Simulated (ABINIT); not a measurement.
BN (Qingsongite), treated twice.

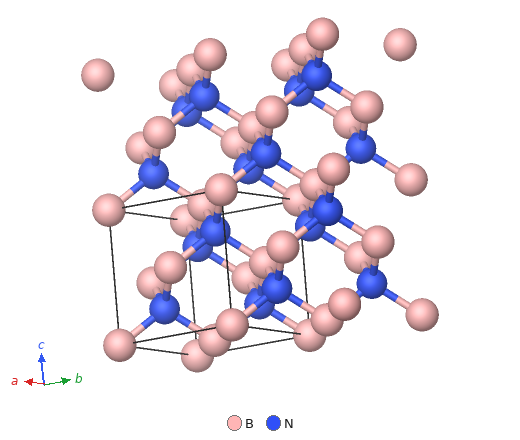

The structure (boron pink, nitrogen blue). Bonds to atoms that aren't drawn are left out. 1×2×2 conventional cells are drawn. Some periodic images of atoms are drawn too.

```xyz
2
Lattice="0.0000 1.8075 1.8075 1.8075 0.0000 1.8075 1.8075 1.8075 0.0000" Properties=species:S:1:pos:R:3 pbc="T T T"
B     0.0000    0.0000    0.0000
N     0.9037    0.9038    0.9037
```

The cell and positions come from the Crystallography Open Database and are kept as given unless a step says otherwise.

The first (ABINIT, G0W0 on LDA, norm-conserving files, 6×6×6 mesh, 34 bands, screening to 130.6 eV, Godby-Needs plasmon pole) moved the gap on the mesh from 4.42 eV to 6.04 eV.

What gap does the second give (ABINIT, evGW0 on LDA, norm-conserving files, 6×6×6 mesh, 34 bands, screening to 130.6 eV, Godby-Needs plasmon pole, carried to self-consistency)?

6.26 eV, that is +0.22 eV from the first. Updating the levels in G widens the gap a little.

The 6×6×6 mesh is coarse for this cell, which bears on the long-range parts of exchange and screening.

Measured cost of this study's runs, whether or not they are used above (ABINIT, LDA, BN, 2 atoms, cutoff 36 Ha), all on 4 MPI ranks of Arm Neoverse N1, shared host:

| run | k-mesh | bands | screening cutoff | frequencies | runs | wall time |
| --- | --- | --- | --- | --- | --- | --- |
| SCF | 10×10×10 | – | – | – | 1 | 7.2 s |
| states at fixed density | 6×6×6 | 42 | – | – | 1 | 8.5 s |
| screening | 6×6×6 | 34 | 4.8 Ha | plasmon pole | 1 | 11 s |
| G0W0 self-energy | 6×6×6 | 34 | 4.8 Ha | plasmon pole | 1 | 3.4 s |
| evGW0 self-energy, one cycle | 6×6×6 | 34 | 4.8 Ha | plasmon pole | 3 | 38 to 39 s each |

Each time is that of one step. Some steps read the files of earlier runs, which need not all be listed here.

[Paths, hosts, dates, memory and timing lines, banners, echoed tables and standing remarks are left out of the program output.]

[Logs are printed without paths, hosts, clocks, repeated set-up lines and the standing remarks that a program may print on its own settings, such as how far it seeks lower states.]

[Runs of the session that timed out or met a known fault of the program may be left out.]

[Hosts, paths, dates, database ids (printed as entryN), source tags and the programs' standing remarks are cut or masked in the printed files.]

[G0W0 gaps are taken among the corrected bands and points alone; a level outside them can change the order at an edge.]

[Where the unnamed code stands beside ABINIT at settings called matched, ABINIT's density can come from a denser mesh and the files from another edition; pairs whose starting gaps differed by over 0.03 eV were left out, so agreement reads better than it is.]
